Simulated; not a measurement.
## Where the muon stops in LaTaO4

Wanted: stable muon positions in LaTaO4, their energies and their couplings to electrons and nuclei. The muon is a hydrogen atom in the runs.

Program: an electronic-structure code. Level of theory: DFT, PBE, plane-wave PAW, PAW set soft_1, spin-polarised where the cell is neutral, scalar-relativistic. Results are calculated unless marked as measured.

### 1. Set-up

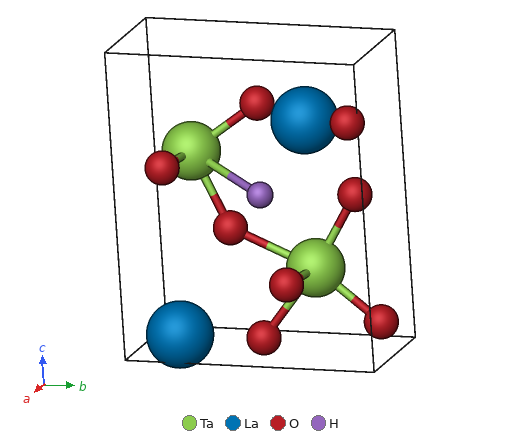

The starting structure, seen slightly off an axis (tantalum green, lanthanum blue, oxygen red, hydrogen purple).

The cell holds 13 atoms: 2 Ta, 2 La, 8 O and 1 H. Cell: a = 3.946 Å, b = 5.664 Å, c = 7.613 Å, α = 90.0°, β = 75.0°, γ = 90.0°. It derives from LaTaO4. Nearest the centre at fractional (0.823, 0.121, 0.087): H13 at 0.00 Å, O7 at 2.07 Å, O5 at 2.10 Å, La3 at 2.24 Å, O6 at 2.25 Å, O10 at 2.32 Å, O8 at 2.33 Å, Ta2 at 2.47 Å. The cell carries charge +1.

Coordinates:

```cif
data_structure
_symmetry_space_group_name_H-M 'P 1'
_symmetry_Int_Tables_number 1
_cell_length_a 3.9461
_cell_length_b 5.6639
_cell_length_c 7.6131
_cell_angle_alpha 90.000
_cell_angle_beta 74.979
_cell_angle_gamma 90.000
_cell_volume 164.34
loop_
_atom_site_label
_atom_site_type_symbol
_atom_site_fract_x
_atom_site_fract_y
_atom_site_fract_z
_atom_site_occupancy
Ta1 Ta 0.58535 0.28430 0.82930 1
Ta2 Ta 0.41465 0.78430 0.17070 1
La3 La 0.83062 0.32230 0.33876 1
La4 La 0.16938 0.82230 0.66124 1
O5 O 0.08535 0.25000 0.82930 1
O6 O 0.91465 0.75000 0.17070 1
O7 O 0.53016 0.94190 0.93968 1
O8 O 0.46984 0.44190 0.06032 1
O9 O 0.66350 0.54820 0.67300 1
O10 O 0.33650 0.04820 0.32700 1
O11 O 0.69692 0.07670 0.60616 1
O12 O 0.30308 0.57670 0.39384 1
H13 H 0.82270 0.12118 0.08683 1
```

### 2. Start at (0.823, 0.121, 0.087), cell charge +1

The muon is put into a void, 2.07 Å from the nearest atom. The cell has one electron fewer, as for a bare positive muon.

File input.yaml:

```yaml
crystal:
  lattice:
    - [-3.94615, 0.0, 0.0]
    - [0.0, 0.0, -5.66392]
    - [-1.973075, -7.352935, 0.0]
  atoms:
    - { symbol: Ta, position: [0.58535, 0.2843, 0.8293] }
    - { symbol: Ta, position: [0.41465, 0.7843, 0.1707] }
    - { symbol: La, position: [0.83062, 0.3223, 0.33876] }
    - { symbol: La, position: [0.16938, 0.8223, 0.66124] }
    - { symbol: O, position: [0.08535, 0.25, 0.8293] }
    - { symbol: O, position: [0.91465, 0.75, 0.1707] }
    - { symbol: O, position: [0.53016, 0.9419, 0.93968] }
    - { symbol: O, position: [0.46984, 0.4419, 0.06032] }
    - { symbol: O, position: [0.6635, 0.5482, 0.673] }
    - { symbol: O, position: [0.3365, 0.0482, 0.327] }
    - { symbol: O, position: [0.69692, 0.0767, 0.60616] }
    - { symbol: O, position: [0.30308, 0.5767, 0.39384] }
    - { symbol: H, position: [0.8227, 0.12118, 0.08683] }
total_charge: 1
kpoints:
  mp_grid: { grid: [3, 2, 2] }
scf:
  lower_state_search: "off"
  occupations: { method: fermi_dirac, width: 0.02 }
hamiltonian:
  xc: pbe
  pseudopotentials: { kind: paw, paw: { folder: soft_1 } }
output:
  forces: true
# [... lines on directions and stored grids left out ...]
relax:
  f_tol: 0.03
  max_steps: 35
```

Started as:

```bash
> dft run input.yaml --threads 4 --pin off --max-ram 8192MiB --backend cpu --events-out ev --progress --plain --runs-dir out
```

Numbers of over 12 decimals in the logs are rounded to 6 here.

What it wrote:

```text
Engine: dft, aarch64-unknown-linux-gnu
Pseudopotentials: kind: paw
Pseudopotential: Ta, paw, valence charge 13, recommended cutoff 420 eV (normal), soft_1/Ta.paw
Pseudopotential: La, paw, valence charge 11, recommended cutoff 420 eV (normal), soft_1/La.paw
Pseudopotential: O, paw, valence charge 6, recommended cutoff 420 eV (normal), soft_1/O.paw
Pseudopotential: H, paw, valence charge 1, recommended cutoff 420 eV (normal), soft_1/H.paw
Functional definition: PBE
  parameter kappa = 0.804
  parameter beta = 0.066725
  exchange = pbe_x(kappa = kappa, mu = beta*pi^2/3)
  correlation = pbe_c(beta = beta)
Crystal: 13 atoms, lattice volume = 164.343 Å³
Basis set: ecut = 420 eV, 3229 PW (Γ), exchange–correlation on 54×80×108 points (8 copies of the dense FFT grid, shifted against one another)
Bands: 61, of which v1, the nominal top of the filled ones, is band 48 counted from 1 (47 counted from 0)
Symmetry: 1 space group operations
Space group: P1 (ITA 1), of the structure as read, at distance tolerance 5.5e-5 Å
k-points: 8 of 12 (time reversal used)
Non-local potential: Ta, projectors of the file, l = 0: 3, l = 1: 2, l = 2: 2, l = 3: 1
Non-local potential: La, projectors of the file, l = 0: 3, l = 1: 2, l = 2: 2, l = 3: 3
Non-local potential: O, projectors of the file, l = 0: 2, l = 1: 2, l = 2: 1
Non-local potential: H, projectors of the file, l = 0: 2, l = 1: 1
PAW form: soft (Blöchl's): semilocal exchange-correlation on the pseudo side does not see the compensation charge
PAW one-centre angular grid: Ta, 590 points (default); XC on 64 Gauss nodes
PAW one-centre angular grid: La, 590 points (default); XC on 64 Gauss nodes
PAW one-centre angular grid: O, 110 points (default); XC on 64 Gauss nodes
PAW one-centre angular grid: H, 110 points (default); XC on 64 Gauss nodes
Initial density: superposition of atomic densities (chi_scale 0.1, normalization cell, long waves kept (reshape's long-wave potential 0.09 eV rms))
Initial wavefunctions: pseudopotential atomic-orbital guess
Functional: x = pbe(κ = 0.804, μ = 0.219515), c = pbe(β = 0.066725)
SCF iter   1: F=—  HF=-36951.712209 eV  |F-HF|=—  |Δ(HF+E_count)|=         —  Δρ=6.81e-2  dr2=1.28e1  ethr=3.10e-3  ⟨swp⟩=4.0  Hψ=1640  notcnv=0
preconditioner: auto → Resta (q_TF=auto, 2.494 Å⁻¹)  ε∞=7.1  [insulator: Δε(μ)=1.361 eV  Ē_g=10.194 eV  σ=0.020 eV  W_gap=1.00  n_scr=44 (ndim 8)  ℏωp=25.3 eV  f_vac=0.000  D(μ)=0.00/eV (n_scr^D=0)  ε∞_Penn≈7.1]
SCF iter   2: F=—  HF=-36949.427739 eV  |F-HF|=—  |Δ(HF+E_count)|=    2.28e0  Δρ=3.62e-2  dr2=3.07e0  ethr=3.10e-3  ⟨swp⟩=3.0  Hψ=956  notcnv=0  defer=62
SCF iter   3: F=—  HF=-36948.814537 eV  |F-HF|=—  |Δ(HF+E_count)|=   6.13e-1  Δρ=1.37e-2  dr2=6.34e-1  ethr=3.10e-3  ⟨swp⟩=5.1  Hψ=1099  notcnv=0  defer=66
[...]
relax step  10: F+E_penalty+E_count = -36952.66538814 eV  Δ(F+E_penalty+E_count) = -2.373e-2 eV  max|allowed force component| = 1.101e0 eV/Å  Δτ_max = 0.1804 Å  (7 SCF iters, dr2 threshold 1.00e-4 eV, accepted)
relax step  15: F+E_penalty+E_count = -36952.71570595 eV  Δ(F+E_penalty+E_count) = -2.815e-3 eV  max|allowed force component| = 3.364e-2 eV/Å  Δτ_max = 0.0151 Å  (6 SCF iters, dr2 threshold 1.54e-6 eV, accepted)
relax step  16: F+E_penalty+E_count = -36952.71584468 eV  Δ(F+E_penalty+E_count) = -1.387e-4 eV  max|allowed force component| = 1.890e-2 eV/Å  Δτ_max = 0.0034 Å  (6 SCF iters, accepted)
NSCF: frozen V_eff on 8 k-points
[...]
SCF converged after 6 iterations
Free energy (F): -36952.715845 eV
Harris-Foulkes:  -36952.715845 eV  (|F-HF|=6.21e-9)
Internal energy: -36952.715845 eV  (E = F + TS)
E sigma→0 (E₀):  -36952.715845 eV
Fermi energy:    11.112957 eV
[...]
--- Forces (eV/Å), atoms counted from 1 ---
  atom   1  Ta     0.01327306    -0.00609778     0.01890363
  atom   2  Ta    -0.01602498    -0.01213291     0.00629846
  atom   3  La    -0.00142039     0.00123120     0.00802361
  atom   4  La    -0.00079870     0.00367094     0.00072210
  atom   5  O     -0.01015628    -0.00222313    -0.00351173
  atom   6  O      0.00721500     0.00354531    -0.00274195
  atom   7  O      0.00984620     0.01289994    -0.00896897
  atom   8  O     -0.00212479    -0.00068215    -0.00182144
  atom   9  O     -0.00158796     0.00407214    -0.01092004
  atom  10  O      0.00077699     0.00084884    -0.00416233
  atom  11  O     -0.00098937    -0.00578038    -0.00436900
  atom  12  O      0.00448623     0.00254474    -0.00068401
  atom  13  H     -0.00249976    -0.00191041     0.00328368
  max |Σ_I F_I| component: 5.20e-5 eV/Å
--- Band table (eV; the first three rows and the last of 8) ---
  k-point 0: bands = [... 44 lower, 8.6493, 8.8395, 9.0017, 9.1811, 12.9138, 13.6799, 13.7022, 14.0633, ... 9 higher]
  k-point 1: bands = [... 44 lower, 8.5063, 8.7421, 8.9417, 9.1355, 13.1412, 13.6421, 13.7339, 13.8473, ... 9 higher]
  k-point 2: bands = [... 44 lower, 8.6762, 8.7921, 9.0007, 9.1755, 13.0797, 13.6116, 13.9248, 14.0252, ... 9 higher]
  k-point 7: bands = [... 44 lower, 8.7712, 8.9184, 9.0571, 9.2868, 13.9887, 14.0934, 14.2752, 14.3354, ... 9 higher]
--- Relaxed structure (16 steps of the walk, 14 accepted, 0 SCFs on fresh bases) ---
  F+E_penalty+E_count = -36952.71584468 eV   max|allowed force component| = 1.890e-2 eV/Å
  atoms:
    - { symbol: Ta, position: [0.576933, 0.319132, 0.826958] }
    - { symbol: Ta, position: [0.386863, 0.762644, 0.194418] }
    - { symbol: La, position: [0.833965, 0.305785, 0.329694] }
    - { symbol: La, position: [0.176345, 0.854403, 0.652573] }
    - { symbol: O, position: [0.084242, 0.258547, 0.844214] }
    - { symbol: O, position: [0.922069, 0.767446, 0.166370] }
    - { symbol: O, position: [0.578898, 0.958446, 0.956877] }
    - { symbol: O, position: [0.472638, 0.437037, 0.077610] }
    - { symbol: O, position: [0.656394, 0.592374, 0.690354] }
    - { symbol: O, position: [0.330082, 0.041289, 0.345356] }
    - { symbol: O, position: [0.697445, 0.106554, 0.611761] }
    - { symbol: O, position: [0.300901, 0.568913, 0.409552] }
    - { symbol: H, position: [0.805926, -0.00459023, -0.018907] }
```

It took 46 s on 4 threads of Arm Neoverse V1, shared host; peak memory 0.59 GiB; 2.9 min of CPU time.

Relaxation path:

| step | energy less that of the first step (eV) | largest force component (eV/Å) |
| --- | --- | --- |
| 1 | 0.0000 | 1.9397 |
| 2 | -0.7616 | 1.8422 |
| 3 | -1.4716 | 2.1995 |
| 4 | -2.4289 | 2.2334 |
| 5 | -3.3092 | 1.8670 |
| 6 | -3.2853 | 7.0942 |
| 7 | -3.6437 | 1.2459 |
| 8 | -3.8107 | 1.5155 |
| 9 | -3.8967 | 0.8076 |
| 10 | -3.9204 | 1.1009 |
| 11 | -3.8901 | 1.2781 |
| 12 | -3.9309 | 1.1150 |
| 13 | -3.9657 | 0.2600 |
| 14 | -3.9679 | 0.1570 |
| 15 | -3.9708 | 0.0336 |
| 16 | -3.9709 | 0.0189 |

Relaxation steps 6, 11 were tried and not accepted.

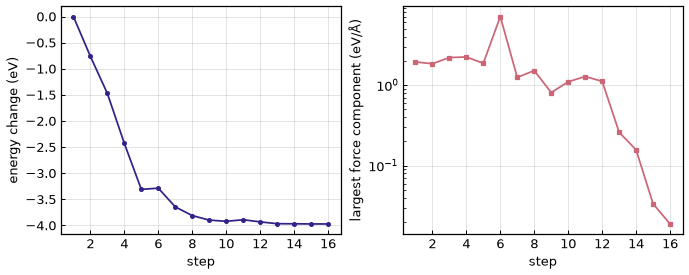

Energy and largest force along the relaxation.

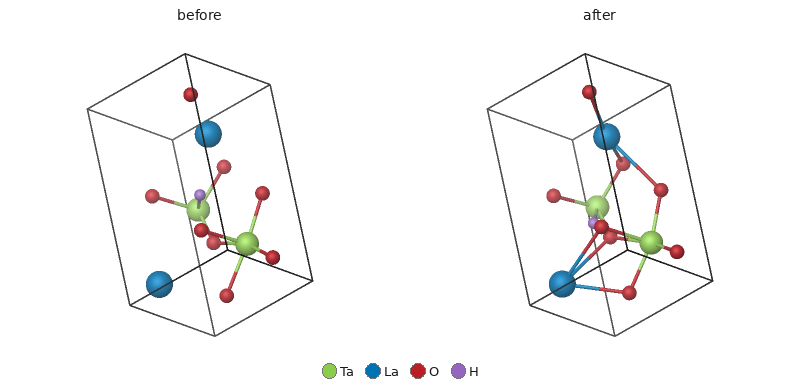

Before and after, at one scale.

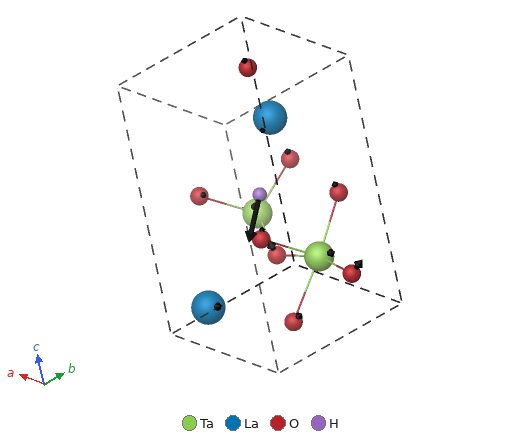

Displacements in the relaxation, exaggerated; the longest in the cell stands for 1.09 Å.

The atoms that moved most (Å):

| atom | dx | dy | dz | length |
| --- | --- | --- | --- | --- |
| H13 | 0.275 | 0.777 | 0.712 | 1.090 |
| O9 | -0.006 | -0.128 | -0.250 | 0.281 |
| O7 | -0.226 | -0.126 | -0.094 | 0.276 |
| Ta2 | 0.063 | -0.174 | 0.123 | 0.222 |
| Ta1 | 0.038 | 0.017 | -0.197 | 0.202 |
| La4 | -0.010 | 0.064 | -0.182 | 0.193 |
| O11 | -0.013 | -0.041 | -0.169 | 0.175 |
| O10 | -0.011 | -0.135 | 0.039 | 0.141 |

Final coordinates:

```
Ta La O H
1.0
    -3.94615    0.00000    0.00000
     0.00000    0.00000   -5.66392
    -1.97307   -7.35294    0.00000
Ta La O H
2 2 8 1
Direct
  0.57693 0.31913 0.82696
  0.38686 0.76264 0.19442
  0.83397 0.30578 0.32969
  0.17634 0.85440 0.65257
  0.08424 0.25855 0.84421
  0.92207 0.76745 0.16637
  0.57890 0.95845 0.95688
  0.47264 0.43704 0.07761
  0.65639 0.59237 0.69035
  0.33008 0.04129 0.34536
  0.69744 0.10655 0.61176
  0.30090 0.56891 0.40955
  0.80593 0.99541 0.98109
```

Nearest to the muon at the end: O 0.98 Å, O 1.98 Å, O 2.05 Å, Ta 2.39 Å, Ta 2.47 Å, La 2.67 Å. The second moment of the nuclear dipoles gives a zero-field width Δ of 0.128 μs⁻¹.

### 3. Start at (0.823, 0.121, 0.087), neutral cell

The muon is put into a void, 2.07 Å from the nearest atom. The cell keeps the electron, as for muonium.

input.yaml: that of step 2 with these lines changed.

```diff
@@ -18,4 +18,5 @@
     - { symbol: O, position: [0.30308, 0.5767, 0.39384] }
-    - { symbol: H, position: [0.8227, 0.12118, 0.08683] }
-total_charge: 1
+    - { symbol: H, position: [0.8227, 0.12118, 0.08683], spin: 0.8 }
+magnetization:
+  spin_polarized: true
 kpoints:
```

What it wrote:

```text
[...]
Crystal: 13 atoms, lattice volume = 164.343 Å³
Basis set: ecut = 420 eV, 3229 PW (Γ), exchange–correlation on 54×80×108 points (8 copies of the dense FFT grid, shifted against one another)
Bands: 62, of which v1, the nominal top of the filled ones, is band 49 counted from 1 (48 counted from 0)
Symmetry: 1 space group operations
[...]
k-points: 8 of 12 (time reversal used)
[...]
Starting moments: Σ|m| = 0.8 μB on 1 of 13 sites
[...]
SCF iter   1: F=—  HF=-36940.473817 eV  |F-HF|=—  |Δ(HF+E_count)|=         —  Δρ=3.00e-2 (↑3.00e-2 ↓2.76e-2)  dr2=1.02e1  dr2_m=3.92e-2  M=1.000 μB ∫|m|=1.003 μB  β_m=0.30  ethr=3.10e-3  ⟨swp⟩=5.8  Hψ=3408  notcnv=0
[...]
spin=Collinear: Resta preconditioning applied to the charge; magnetization (m = ρ↑ − ρ↓) channel mixes plain (no charge-response kernel on spin).
[...]
max |Σ_I F_I| component: 2.52e-5 eV/Å
--- Band table (eV; the first three rows and the last of 16) ---
[...]
--- Relaxed structure (7 steps of the walk, 7 accepted, 0 SCFs on fresh bases) ---
  F+E_penalty+E_count = -36938.89350721 eV   max|allowed force component| = 2.149e-2 eV/Å
  atoms:
    - { symbol: Ta, position: [0.574100, 0.286942, 0.831177] }
    - { symbol: Ta, position: [0.404069, 0.786446, 0.173367] }
    - { symbol: La, position: [0.815659, 0.335621, 0.349202] }
    - { symbol: La, position: [0.161825, 0.835526, 0.656051] }
    - { symbol: O, position: [0.079965, 0.246525, 0.819372] }
    - { symbol: O, position: [0.902441, 0.733874, 0.175092] }
    - { symbol: O, position: [0.519899, 0.937590, 0.938373] }
    - { symbol: O, position: [0.458594, 0.439902, 0.061909] }
    - { symbol: O, position: [0.652006, 0.553157, 0.675576] }
    - { symbol: O, position: [0.323500, 0.049317, 0.332577] }
    - { symbol: O, position: [0.688343, 0.075375, 0.602771] }
    - { symbol: O, position: [0.289297, 0.577827, 0.401297] }
    - { symbol: H, position: [0.953001, 0.109878, 0.070065] }
[key lines of the parts left out:]
SCF converged after 6 iterations
Magnetization: 1.0000 μB (49.0000 up, 48.0000 down)
Free energy (F): -36938.893507 eV
Fermi energy:    11.132754 eV
```

The job ended after 37 s (4 threads; peak memory 0.64 GiB).

Step by step:

| step | energy less that of the first step (eV) | largest force component (eV/Å) |
| --- | --- | --- |
| 1 | 0.0000 | 0.6513 |
| 2 | -0.1416 | 0.8143 |
| 3 | -0.2069 | 0.3326 |
| 4 | -0.2286 | 0.2407 |
| 5 | -0.2360 | 0.1340 |
| 6 | -0.2375 | 0.0494 |
| 7 | -0.2377 | 0.0215 |

The atoms that moved most (Å):

| atom | dx | dy | dz | length |
| --- | --- | --- | --- | --- |
| H13 | -0.481 | 0.123 | 0.064 | 0.501 |
| La3 | 0.038 | -0.077 | -0.075 | 0.114 |
| O6 | 0.040 | -0.032 | 0.091 | 0.105 |
| La4 | 0.040 | 0.038 | -0.075 | 0.093 |
| O5 | 0.041 | 0.073 | 0.020 | 0.086 |
| O12 | 0.040 | -0.055 | -0.006 | 0.068 |
| O10 | 0.040 | -0.041 | -0.006 | 0.058 |
| O9 | 0.040 | -0.019 | -0.028 | 0.053 |

The relaxed structure:

```cif
data_structure
_symmetry_space_group_name_H-M 'P 1'
_symmetry_Int_Tables_number 1
_cell_length_a 3.9461
_cell_length_b 5.6639
_cell_length_c 7.6131
_cell_angle_alpha 90.000
_cell_angle_beta 74.979
_cell_angle_gamma 90.000
_cell_volume 164.34
loop_
_atom_site_label
_atom_site_type_symbol
_atom_site_fract_x
_atom_site_fract_y
_atom_site_fract_z
_atom_site_occupancy
Ta1 Ta 0.57410 0.28694 0.83118 1
Ta2 Ta 0.40407 0.78645 0.17337 1
La3 La 0.81566 0.33562 0.34920 1
La4 La 0.16182 0.83553 0.65605 1
O5 O 0.07996 0.24653 0.81937 1
O6 O 0.90244 0.73387 0.17509 1
O7 O 0.51990 0.93759 0.93837 1
O8 O 0.45859 0.43990 0.06191 1
O9 O 0.65201 0.55316 0.67558 1
O10 O 0.32350 0.04932 0.33258 1
O11 O 0.68834 0.07538 0.60277 1
O12 O 0.28930 0.57783 0.40130 1
H13 H 0.95300 0.10988 0.07006 1
```

Nearest to the muon at the end: O 2.00 Å, O 2.27 Å, O 2.40 Å, La 2.42 Å, O 2.71 Å, O 2.78 Å. The cell's moment is 1.00 μB; no contact coupling was obtained.

### 4. Start at (0.299, 0.178, 0.741), cell charge +1

The muon is put 1.02 Å from its nearest atom, a rough guess at a bonding site. The cell has one electron fewer, as for a bare positive muon.

input.yaml: that of step 3 with these lines changed.

```diff
@@ -18,5 +18,4 @@
     - { symbol: O, position: [0.30308, 0.5767, 0.39384] }
-    - { symbol: H, position: [0.8227, 0.12118, 0.08683], spin: 0.8 }
-magnetization:
-  spin_polarized: true
+    - { symbol: H, position: [0.29867, 0.1781, 0.74128] }
+total_charge: 1
 kpoints:
@@ -31,3 +30,2 @@
   forces: true
-# [... lines on directions and stored grids left out ...]
 relax:
```

What it wrote:

```text
[...]
Crystal: 13 atoms, lattice volume = 164.343 Å³
Basis set: ecut = 420 eV, 3229 PW (Γ), exchange–correlation on 54×80×108 points (8 copies of the dense FFT grid, shifted against one another)
Bands: 61, of which v1, the nominal top of the filled ones, is band 48 counted from 1 (47 counted from 0)
Symmetry: 1 space group operations
[...]
k-points: 8 of 12 (time reversal used)
[...]
SCF iter   1: F=—  HF=-36952.145623 eV  |F-HF|=—  |Δ(HF+E_count)|=         —  Δρ=6.80e-2  dr2=1.14e1  ethr=3.10e-3  ⟨swp⟩=6.4  Hψ=1872  notcnv=0
[...]
SCF iter   9: F=-36949.474344 eV  HF=-36949.474342 eV  |F-HF|=1.29e-6  |Δ(HF+E_count)|=   1.17e-5  Δρ=5.94e-5  dr2=5.96e-6  ethr=2.34e-8  ⟨swp⟩=5.0  Hψ=1938  notcnv=0
SCF 1 converged in 9 iterations: F = -36949.474344 eV  dr2 = 5.96e-6
[...]
atom  11  O     -0.00041254    -0.00404379    -0.00087945
  atom  12  O      0.00066540     0.00568524     0.00131224
  atom  13  H      0.00029524     0.01221277    -0.00084278
  max |Σ_I F_I| component: 8.12e-5 eV/Å
--- Relaxed structure (14 steps of the walk, 13 accepted, 0 SCFs on fresh bases) ---
  F+E_penalty+E_count = -36952.04469343 eV   max|allowed force component| = 1.315e-2 eV/Å
  atoms:
    - { symbol: Ta, position: [0.591652, 0.274089, 0.842706] }
    - { symbol: Ta, position: [0.421876, 0.763296, 0.182335] }
    - { symbol: La, position: [0.841682, 0.304056, 0.342521] }
    - { symbol: La, position: [0.184819, 0.815641, 0.655978] }
    - { symbol: O, position: [0.120103, 0.273611, 0.785778] }
    - { symbol: O, position: [0.926179, 0.719171, 0.173862] }
    - { symbol: O, position: [0.534309, 0.948670, 0.958239] }
    - { symbol: O, position: [0.474795, 0.411267, 0.076454] }
    - { symbol: O, position: [0.666254, 0.548268, 0.693468] }
    - { symbol: O, position: [0.340412, 0.021258, 0.345055] }
    - { symbol: O, position: [0.705788, 0.069984, 0.614203] }
    - { symbol: O, position: [0.306726, 0.546228, 0.412695] }
    - { symbol: H, position: [0.184076, 0.329361, 0.657986] }
[key lines of the parts left out:]
SCF converged after 6 iterations
Free energy (F): -36952.044693 eV
Fermi energy:    11.111821 eV
```

It took 29 s on 4 threads; peak memory 0.54 GiB; 1.8 min of CPU time.

(Continued in part 2 of 2.)

[Logs are printed without paths, hosts, clocks, repeated set-up lines and the standing remarks that a program may print on its own settings, such as how far it seeks lower states.]

[Hosts, paths, dates, database ids (printed as entryN), source tags and the programs' standing remarks are cut or masked in the printed files.]
